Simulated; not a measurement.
# Pb on the Ag site in AgCl: how the atoms around it move

Pb on the Ag site in AgCl, a crystal with space group Fm3̄m: charge state +1, in a supercell of 54 atoms. The atoms were relaxed with r²SCAN.

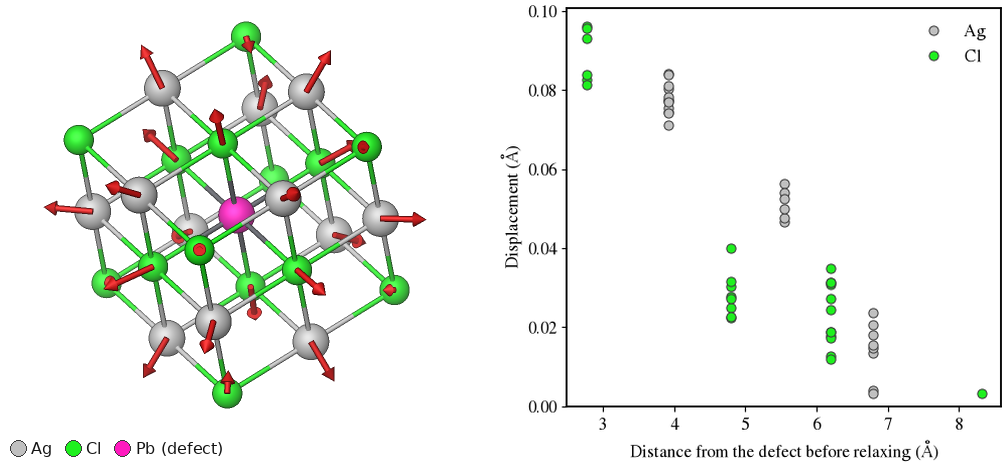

Left: the surroundings of the defect before relaxing, with arrows 16 times as long as the displacements. Right: how far each other atom moves.

The nearest neighbours of the Pb atom are six Cl. Their distance from it grows from 2.77 to 2.86 Å on average. The largest displacement of another atom is 0.10 Å; beyond 5.9 Å, half the shortest distance between a defect and its periodic image, no atom moves by more than 0.04 Å.

Measured cost: 3.3 min on 8 threads of Arm Neoverse N1, shared host (relaxation of atoms, r2SCAN, Ag26PbCl27, 54 atoms, charge +1, k-mesh 1×1×1, cutoff 500 eV).
